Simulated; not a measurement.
# Monolayer ScCl: surface electronic structure, part 2 of 3

Wanted: the bands by layer, the work function or ionisation potential, and valence spectra of monolayer ScCl.

DFT, PBEsol, plane-wave PAW, default files, scalar-relativistic.

So far, work function, upper face (eV): step 2 (relaxing the atoms) 4.52.

## 3. Bands by layer

The main run: bands along the zone's path, the projected DOS and the planar potential.

File input.yaml:

```yaml
crystal:
  lattice:
    - [3.4079941362, 0.0, 0.0]
    - [-1.7039970681, 2.9514094979, 0.0]
    - [0.0, 0.0, 20.801412]
  atoms:
    - { symbol: Cl, position: [0.3333333333, 0.6666666667, 0.6373026022] }
    - { symbol: Sc, position: [0.0, 0.0, 0.5602615505] }
    - { symbol: Sc, position: [0.6666666667, 0.3333333333, 0.4397384495] }
    - { symbol: Cl, position: [0.3333333333, 0.6666666667, 0.3626973978] }
kpoints:
  mp_grid: { grid: [12, 12, 1] }
scf:
  occupations: { method: fermi_dirac, width: 0.02 }
  n_extra_bands: 8
hamiltonian:
  xc: pbesol
  pseudopotentials: { kind: paw }
output:
  forces: true
  write_potential: true
  volumetric_format: []
  efg: { contact_densities: true }
  dos:
    projected: true
    de: 0.05
    e_range: [-30, 12]
    method: { smearing: { sigma: 0.12, scheme: gaussian } }
  eigenstates:
    kpoints:
      - [0.33333333, 0.33333333, 0.0]
      - [0.31666667, 0.31666667, 0.0]
      - [0.3, 0.3, 0.0]
      - [0.28333333, 0.28333333, 0.0]
      - [0.26666667, 0.26666667, 0.0]
      - [0.25, 0.25, 0.0]
      # [... 40 more points ...]
      - [0.36666667, 0.26666667, 0.0]
      - [0.35, 0.3, 0.0]
    e_range: [-8.0, 6.0]
    unfold:
      supercell_matrix: [[1, 0, 0], [0, 1, 0], [0, 0, 1]]
      layers:
        axis: 3
        edges: [0.168258, 0.430276, 0.569724, 0.570205, 0.831742]
```

Run with:

```
$ dft run input.yaml --threads 2 --pin off --max-ram 4096MiB --backend cpu --events-out ev --progress --plain --runs-dir out
```

Numbers of over 12 decimals in the logs are rounded to 6 here.

The program printed:

```text
[...]
Crystal: 4 atoms, lattice volume = 209.229 Å³
Basis set: ecut = 420 eV, 4089 PW (Γ), exchange–correlation on 48×48×288 points (8 copies of the dense FFT grid, shifted against one another)
Bands: 26, of which v1, the nominal top of the filled ones, is band 18 counted from 1 (17 counted from 0)
Symmetry: 12 space group operations
[...]
k-points: 19 of 144
[...]
SCF iter   1: F=—  HF=-6350.067918 eV  |F-HF|=—  |Δ(HF+E_count)|=         —  Δρ=2.87e-3  dr2=2.03e-2  ethr=1.77e-3  ⟨swp⟩=6.8  Hψ=2417  notcnv=0
[...]
SCF iter   9: F=-6350.065507 eV  HF=-6350.065507 eV  |F-HF|=2.05e-7  |Δ(HF+E_count)|=   9.41e-7  Δρ=3.14e-6  dr2=1.06e-8  ethr=2.78e-10  ⟨swp⟩=14.9  Hψ=3511  notcnv=0
SCF 1 converged in 9 iterations: F = -6350.065507 eV  dr2 = 1.06e-8
[...]
NSCF: frozen V_eff on 48 k-points
WARN: The input density's exchange-correlation potential varies sharply where the density is thin. Do not read a vacuum level from v_tot or v_xc, or from such a field of the output density. On a cell that repeats whose density bears no net charge and no dipole along the vacuum's axis use v_es (v_loc + v_h of the components); under efield.dipole_correction with no amplitude use v_es + v_field, which holds any external [...]
SCF converged after 9 iterations
Free energy (F): -6350.065507 eV
[...]
Internal energy: -6350.049093 eV  (E = F + TS)
E sigma→0 (E₀):  -6350.057300 eV
Entropy (-TS):   -0.016414 eV (-4.104 meV/atom)
Fermi energy:    0.770481 eV
[...]
--- Forces (eV/Å), atoms counted from 1 ---
  atom   1  Cl     0.00000000     0.00000000     0.07227239
  atom   2  Sc    -0.00000000    -0.00000000     0.04727074
  atom   3  Sc     0.00000000     0.00000000    -0.04727074
  atom   4  Cl     0.00000000    -0.00000000    -0.07227239
  max |Σ_I F_I| component: 2.08e-17 eV/Å
--- PAW observables at the nuclei: V_zz in 10²¹ V/m², potentials from the cell's mean, atoms counted from 1 ---
  atom   1  Cl V_zz =    +0.782178   η = 0.0000   by run symmetry: allowed
            electrostatic potential = -1768.052815 V   contact ρ = 24017.719094 e/Å³
  atom   2  Sc V_zz =    -1.784930   η = 0.0000   by run symmetry: allowed
            electrostatic potential = -2359.587966 V   contact ρ = 48427.128323 e/Å³
  atom   3  Sc V_zz =    -1.784930   η = 0.0000   by run symmetry: allowed
            electrostatic potential = -2359.587966 V   contact ρ = 48427.128323 e/Å³
  atom   4  Cl V_zz =    +0.782178   η = 0.0000   by run symmetry: allowed
            electrostatic potential = -1768.052815 V   contact ρ = 24017.719094 e/Å³
--- Band table (eV; the first three rows and the last of 19) ---
  k-point 0: bands = [... 14 lower, -3.0059, -3.0059, -1.1546, 0.8347, 2.2846, 2.2846, 2.3739, 2.8296, ... 4 higher]
  k-point 1: bands = [... 14 lower, -3.0762, -3.0447, -1.0584, 0.8421, 2.1096, 2.3049, 2.4286, 2.7889, ... 4 higher]
  k-point 2: bands = [... 14 lower, -3.1810, -3.1505, -0.8827, 0.8266, 1.7430, 2.4005, 2.4053, 2.8292, ... 4 higher]
  k-point 18: bands = [... 14 lower, -4.1477, -4.1082, 0.3946, 0.7317, 0.7317, 3.0460, 3.0460, 3.2798, ... 4 higher]
```

Run time: 8.3 s. Hardware: 2 threads of Arm Neoverse V2, shared host; peak memory 0.52 GiB.

Numbers from this step:

| Quantity | Value |
| --- | --- |
| free energy | -6350.0655 eV |
| energy at zero smearing | -6350.0573 eV |
| smearing term TS | 0.01641 eV |
| Fermi energy | 0.7705 eV |
| zero of energy | Fermi level |
| share of occupied states in no projected shell | 0.0105 of the occupied states in the window |
| DOS at the Fermi level | 9.195 states/eV/cell |
| work function, upper face | 4.503 eV |
| work function, lower face | 4.503 eV |

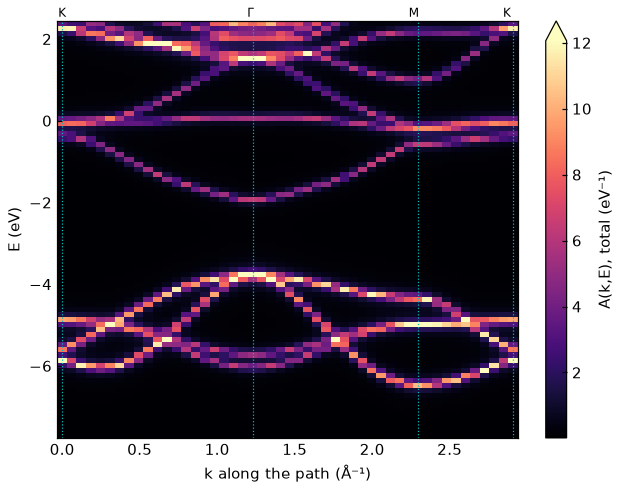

A(k,E), total over k along the path and E. Zero: Fermi level.

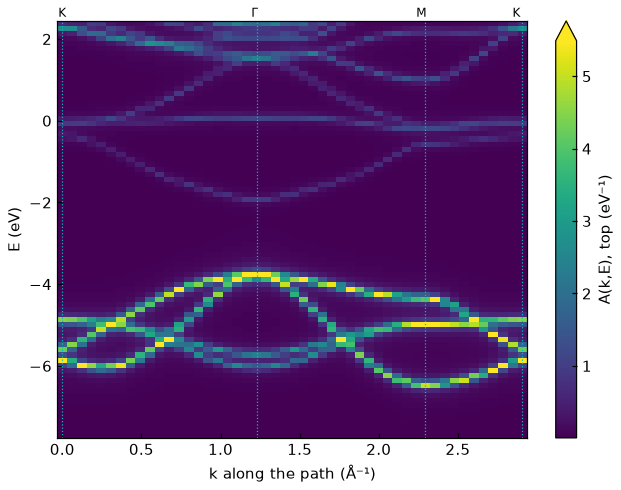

A(k,E), top over k along the path and E. Zero: Fermi level.

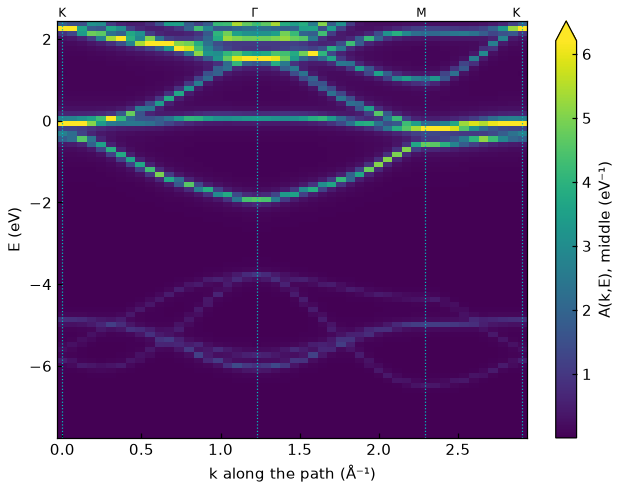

A(k,E), middle over k along the path and E. Zero: Fermi level.

Peaks of A(k,E) at the labelled points: for each region the eleven nearest the zero at most, each over 6 % of that point's highest, and the highest may be left out; weight and spread sum the levels within three half widths or 0.3 eV, so near peaks share levels. Peaks of the spectral function, the first 40 of 61 rows:

```tsv
point	weight on	E (eV)	A (1/eV)	weight near the peak	rms spread of levels (eV)
K	total	-5.86	12.91	4	0.147
K	total	-5.58	12.9	4	0.147
K	total	-4.9	11.12	2	0.02
K	total	-0.38	6.606	1	0
K	total	-0.04	12.88	2	0
K	total	2.28	13	3	0.11
K	top	-5.86	6.195	1.934	0.147
K	top	-5.58	6.275	1.934	0.147
K	top	-4.9	5.081	0.914	0.02
K	top	-0.38	0.726	0.109	0
K	top	-0.04	1.452	0.225	0
K	top	2.28	2.942	0.618	0.103
K	middle	-4.9	0.941	0.169	0.02
K	middle	-0.38	5.123	0.776	0
K	middle	-0.04	9.906	1.539	0
K	middle	2.28	7.031	1.743	0.114
Γ	total	-6.02	6.537	1	0
Γ	total	-5.7	6.373	1	0
Γ	total	-3.8	22.9	4	0.015
Γ	total	-1.92	6.333	1	0
Γ	total	0.06	6.366	1	0
Γ	total	1.52	14.41	3	0.042
Γ	total	2.06	13.31	4	0.141
Γ	total	2.34	13.2	4	0.141
Γ	top	-6.02	2.541	0.387	0
Γ	top	-5.7	2.817	0.443	0
Γ	top	-3.8	10.87	1.9	0.015
Γ	top	-1.92	0.904	0.142	0
Γ	top	0.06	1.266	0.199	0
Γ	top	1.52	2.39	0.535	0.044
Γ	top	1.6	1.93	0.535	0.044
Γ	top	2.06	2.145	0.788	0.138
Γ	top	2.34	3.076	0.788	0.138
Γ	middle	-6.02	1.439	0.223	0
Γ	middle	-5.7	0.724	0.111	0
Γ	middle	-3.8	1.137	0.196	0.015
Γ	middle	-1.92	4.522	0.716	0
Γ	middle	0.06	3.805	0.598	0
Γ	middle	1.52	9.519	1.91	0.041
Γ	middle	2.06	8.91	2.395	0.14
```

The DOS has structure finer than the step of the table below, so its rows give means over 2 eV, whole bins alone (the curve runs from -30.0 to 2.83 eV). Peaks (eV: height): total -28.0: 35.3, -16.4: 8.71, -5.0: 10.3, -0.1: 9.38; Cl 3p -6.1: 4.22, -5.0: 8.97, -4.4: 4.60; Sc 3d -0.1: 7.90, 1.6: 4.10, 2.1: 6.47, 2.7: 4.53; Sc 4s -16.8: 0.356, -1.3: 0.637, -1.0: 0.567, -0.1: 0.426; Sc 4p* -5.0: 0.123, -0.1: 0.666, 2.1: 0.218.

* holds the states left over by the projection beside any projected weight of its own. Table of DOS by E, zero at the Fermi level; means over each step; values in states/eV/cell:

```tsv
E (eV)	total	Cl 3p	Sc 3d	Sc 4s	Sc 4p*	Cl 3s	Sc 3p
-28	6.00	0.0237	0.0127	0.0142	0	0.0111	5.94
-26	0	0	0	0	0	0	0
-24	0	0	0	0	0	0	0
-22	0	0	0	0	0	0	0
-20	0	0	0	0	0	0	0
-18	0.0382	7.7e-5	2.9e-4	0.00506	3.4e-4	0.0324	0
-16	1.96	0.00720	0.0768	0.0921	0.0163	1.77	0
-14	0	0	0	0	0	0	0
-12	0	0	0	0	0	0	0
-10	0	0	0	0	0	0	0
-8	0	0	0	0	0	0	0
-6	3.36	2.85	0.259	0.173	0.0386	0.0334	0
-4	2.64	2.33	0.244	0.0298	0.0252	0.0124	0
-2	0.501	0.0970	0.119	0.240	0.0363	0.00843	0
0	2.43	0.116	1.97	0.183	0.161	0.00739	0
```

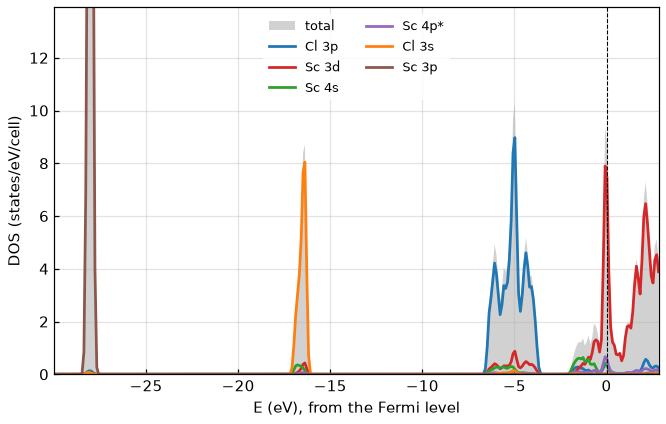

DOS, plotted against E. The peaks of deep states run off the scale.

Sums over each group's atoms; a table of it gives point samples, which can step over narrow peaks. Table of DOS of the group by E, zero at the Fermi level; 7 of 10 lines; values in states/eV:

```tsv
E (eV)	layer 1: Cl 3p	other layers: Cl 3p	layer 2: Sc 3d	layer 3: Sc 3d	layer 2: Sc 4s	layer 3: Sc 4s	layer 1: Cl 3s
-7.5	0	0	0	0	0	0	0
-5.0	3.65	3.65	0.342	0.342	0.101	0.101	0.0546
-2.5	0	0	0	0	5.4e-7	5.4e-7	0
0.0	0.156	0.156	2.91	2.91	0.152	0.152	0.0108
2.5	0.128	0.128	1.85	1.85	0.0162	0.0162	0.0156
```

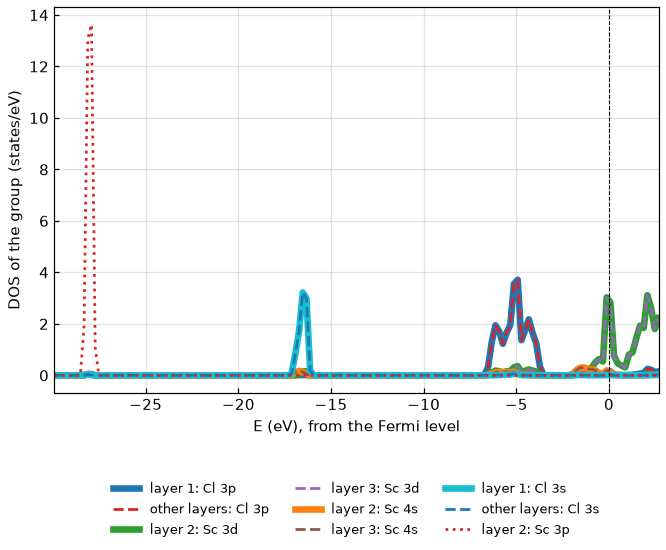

DOS of the group, plotted against E.

Simulated valence spectra by photon energy, shown to 13 eV, since a deeper line would dwarf them at some energies; the 100 % can be that line's tail at the edge; this run's widths, added to any smearing of the DOS itself: Gaussian 0.45 eV, Lorentzian 0.2 eV. The intensity by binding energy, zero at the Fermi level; values in % of the maximum within 13 eV:

```tsv
binding energy (eV)	150 eV	1253.6 eV	1486.7 eV	5950 eV
0	39.7	9.45	9.06	12.2
2	3.87	4.74	5.14	12.9
4	46.5	43.9	43.5	35.8
6	56.7	56.7	56.7	57.4
8	1.02	1.10	1.12	1.41
10	0.378	0.534	0.565	1.06
12	0.291	0.597	0.661	1.70
```

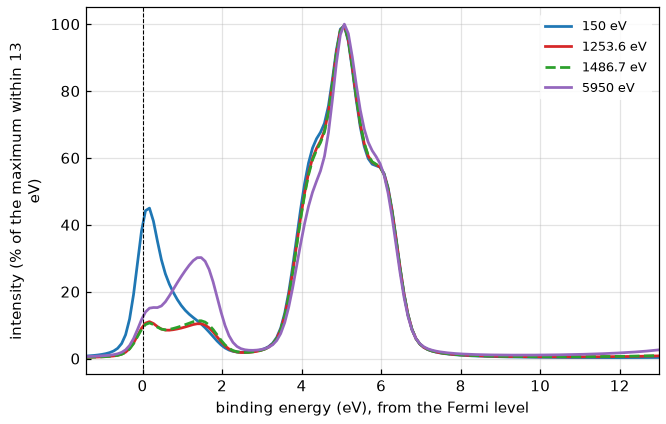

Intensity against binding energy.

Maxima picked by a test of local sharpness, so broad peaks and shoulders can be missing; peaks within 0.45 eV of a curve's cut are left out. Valence peaks, by row:

```tsv
photon energy (eV)	binding energy (eV)	height (% of the maximum within 13 eV)	main shell	its share (%)
150	28.05	428.5	Sc 3p	99.49
150	16.5	72.06	Cl 3s	94.2
150	5.05	100	Cl 3p	89.22
150	0.15	45.47	Sc 3d	92.94
1254	28.05	1021	Sc 3p	99.68
1254	16.5	253.1	Cl 3s	98.89
1254	5.05	100	Cl 3p	92.07
1254	1.4	10.45	Sc 4s	45.55
1254	0.15	11.07	Sc 3d	51.74
1487	28.05	1057	Sc 3p	99.65
1487	16.5	295.9	Cl 3s	98.96
1487	5.05	100	Cl 3p	91.1
1487	1.45	11.36	Sc 4s	49.13
1487	0.15	10.67	Sc 3d	45.83
5950	28.05	1109	Sc 3p	99.11
5950	16.5	1023	Cl 3s	99.1
5950	5.1	100	Cl 3p	70.84
5950	1.45	30.33	Sc 4s	76.03
```

The planar mean, electrostatic potential oscillates, so the rows of the table below give means over windows of 1 Å about each position, cut where the curve ends. Its maxima inside the range that stand out by 2 % of the span (Å: eV): 8.4: -4.68, 10.4: 1.13, 12.4: -4.68. Its minima: 7.7: -8.38, 9.1: -12.3, 11.7: -12.3, 13.1: -8.38.

From the Fermi level. The planar mean, electrostatic potential by z; means over each step:

```tsv
z (Å)	planar mean, electrostatic potential (eV)
0	4.50
1	4.50
2	4.50
3	4.50
4	4.50
5	4.49
6	4.14
7	-2.43
8	-6.48
9	-10.0
10	-2.09
11	-4.31
12	-8.99
13	-6.96
14	-0.239
15	4.32
16	4.50
17	4.50
18	4.50
19	4.50
20	4.50
```

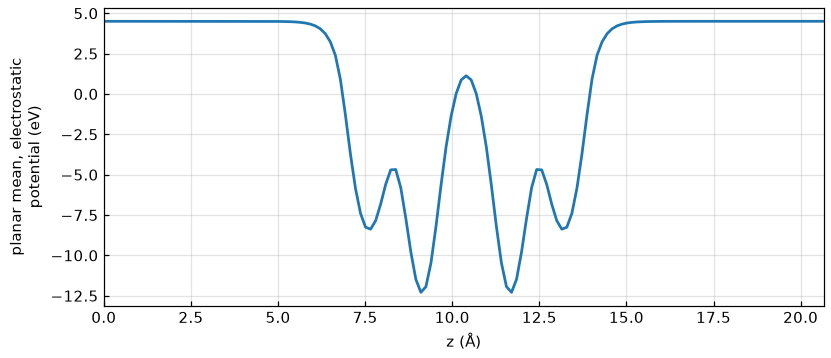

Planar mean, electrostatic potential, plotted against z.

The intensity has structure finer than the step of the table below, so its rows give means over 2.5 eV, whole bins alone (the curve runs from -30.0 to 1.43 eV). Peaks (eV: height): Cl K-beta -5.08: 99.9; Cl K-beta, E along x -4.47: 88.0; Cl K-beta, E along y -4.47: 88.0; Cl K-beta, E along z -5.17: 149; Cl L2,3 -16.48: 99.4.

Shapes are the site's partial DOS without matrix elements, which overweights lines from ligand s bands. Table of intensity by emission energy less the core level's binding energy, zero at the Fermi level; means over each step; values in % of the unpolarised maximum:

```tsv
emission energy less the core level's binding energy (eV)	Cl K-beta	Cl K-beta, E along x	Cl K-beta, E along y	Cl K-beta, E along z	Cl L2,3	Sc L-alpha
-27.5	0.442	0.418	0.418	0.489	0.259	0.530
-25.0	0.0906	0.0897	0.0897	0.0921	0.0227	0.0210
-22.5	0.101	0.101	0.101	0.101	0.0448	0.0236
-20.0	0.136	0.136	0.136	0.137	0.151	0.0451
-17.5	0.286	0.279	0.279	0.299	31.4	2.37
-15.0	0.346	0.339	0.339	0.361	11.1	1.12
-12.5	0.554	0.557	0.557	0.548	0.106	0.0818
-10.0	1.38	1.41	1.41	1.32	0.0387	0.137
-7.5	14.4	16.9	16.9	9.47	0.0739	2.23
-5.0	78.8	74.7	74.7	86.9	1.03	19.1
-2.5	11.7	13.6	13.6	7.89	0.184	6.44
0.0	3.14	2.82	2.82	3.65	0.133	48.8
```

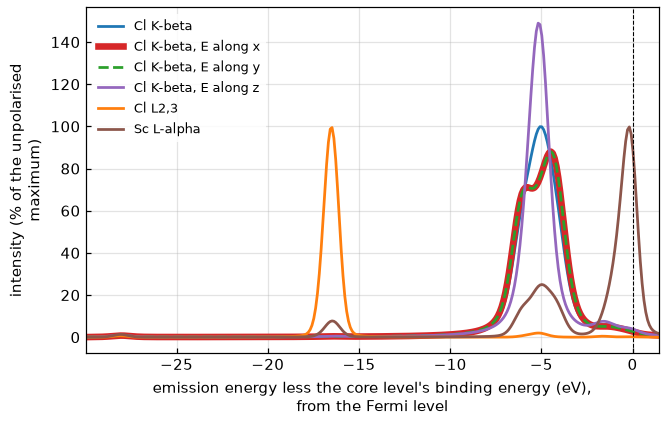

Intensity against emission energy less the core level's binding energy.

Shapes are the site's partial DOS without matrix elements, which overweights lines from ligand s bands. Emission peaks, by row:

```tsv
line	energy (eV)	height (%)
Cl K-beta	-5.05	100
Cl K-beta, E along x	-5.8	71.18
Cl K-beta, E along x	-4.5	88.04
Cl K-beta, E along y	-5.8	71.18
Cl K-beta, E along y	-4.5	88.04
Cl K-beta, E along z	-5.15	149.4
Cl K-beta, E along z	-1.6	7.555
Cl L2,3	-16.5	100
Sc L-alpha	-16.45	7.735
Sc L-alpha	-4.95	24.99
Sc L-alpha	-0.2	100
```

Broadened DOS, unweighted empty DOS against E, zero at the Fermi level; read off at these points:

```tsv
E (eV)	broadened DOS, unweighted empty DOS (states/eV/cell)
-0.93	6.8e-5
-0.72	0.00288
-0.53	0.0527
-0.33	0.421
-0.12	1.51
-0.03	2.13
0.17	2.54
0.38	1.79
0.57	1.11
0.78	0.969
0.97	1.29
1.18	1.87
1.38	2.61
1.48	3.03
1.68	3.87
1.88	4.79
2.08	5.62
2.17	5.70
2.27	5.52
```

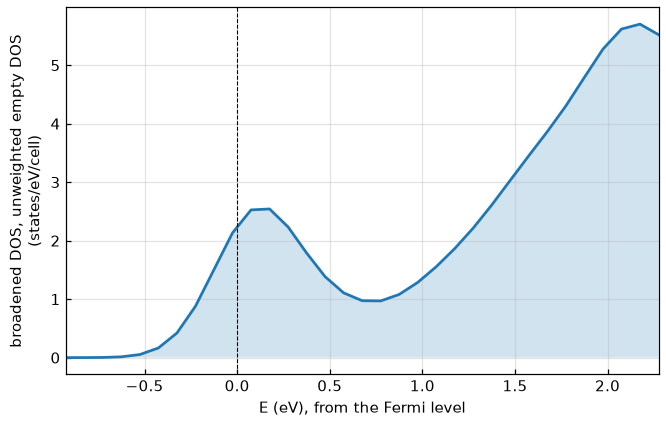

Broadened DOS, unweighted empty DOS, plotted against E.

Recipe: projected DOS times atomic cross section and asymmetry factor (linear light, 30° from the polarisation), occupied states only, Fermi edge at 77 K, a Lorentzian width of 0.2 eV growing by 0 eV per eV of binding energy, and a resolution of 0.45 eV. Each atom is damped by exp[−depth/(λ cos θ)], θ = 30° from the normal, λ from the universal curve. Curves are cut 10 eV under the photon energy, above any shell that the free atom's threshold puts out of reach, or at the lower edge of the window: 30 eV at 150 eV, 30 eV at 1253.6 eV, 30 eV at 1486.7 eV and 30 eV at 5950 eV. A star in tables and legends marks shells that hold the states left over by the projection (1.1 % of the filled ones), a stand-in for orbitals that the files don't project on. Matrix elements of the solid and inelastic losses aren't modelled, nor non-dipole terms, which matter above 3 keV.

How the area divides among the shells (%):

```tsv
shell	150 eV	1253.6 eV	1486.7 eV	5950 eV
Cl 3s	9.8	18.9	21.0	47.0
Cl 3p	28.1	15.1	14.2	7.2
Sc 4s	0.5	1.1	1.3	3.4
Sc 3p	51.3	64.0	62.9	42.3
Sc 3d	10.2	0.7	0.6	0.1
```

Regions along c: top from 11.9 to 17.3 Å, middle from 9.0 to 11.9 Å. The top region's edge passes close to a layer, so the weights are only a guide.

States with weight above 0.08 nearest the zero at K of the zone, within the window kept, -6.5 to 2.5 eV (levels that the program groups as degenerate share a row):

```tsv
E (eV)	weight, total	weight, top	weight, middle
-5.87	2.00	0.96	0.08
-5.57	2.00	0.97	0.05
-4.92	1.00	0.45	0.09
-4.88	1.00	0.46	0.08
-0.38	1.00	0.11	0.78
-0.04	2.00	0.23	1.54
2.28	2.00	0.46	1.07
```

States with weight above 0.08 nearest the zero at Γ of the zone, within the window kept, -6.5 to 2.5 eV (levels that the program groups as degenerate share a row):

```tsv
E (eV)	weight, total	weight, top	weight, middle
-6.02	1.00	0.39	0.22
-5.71	1.00	0.44	0.11
-3.81	2.00	0.95	0.10
-3.78	2.00	0.95	0.09
-1.93	1.00	0.14	0.72
0.06	1.00	0.20	0.60
1.51	2.00	0.32	1.35
1.60	1.00	0.22	0.56
2.06	2.00	0.32	1.35
2.34	2.00	0.47	1.04
```

States with weight above 0.08 nearest the zero at M of the zone, within the window kept, -6.5 to 2.5 eV (levels that the program groups as degenerate share a row):

```tsv
E (eV)	weight, total	weight, top	weight, middle
-6.44	1.00	0.48	0.03
-5.00	1.00	0.45	0.10
-4.98	1.00	0.46	0.09
-4.36	1.00	0.48	0.04
-4.33	1.00	0.48	0.03
-0.56	1.00	0.13	0.74
-0.21	1.00	0.12	0.75
-0.15	1.00	0.16	0.68
0.99	1.00	0.22	0.55
2.18	1.00	0.20	0.60
```

The largest force component on a free atom is 0.072 eV/Å. The relaxation held a dispersion term that this run leaves out, so the two needn't agree; the term doesn't enter the levels. At the Fermi level the DOS is 9.20 states/eV a cell, and on the broadened curves Sc 3d holds 85 % of the total there.

(Part 2 of 3 ends here.)

[Logs are printed without paths, hosts, clocks, repeated set-up lines and the standing remarks that a program may print on its own settings, such as how far it seeks lower states.]

[Hosts, paths, dates, database ids (printed as entryN), source tags and the programs' standing remarks are cut or masked in the printed files.]

[Maps of the electrostatic potential energy from the program leave out the sawtooth potential of an applied field or a dipole correction, so their vacuum need not be flat; work functions include it.]
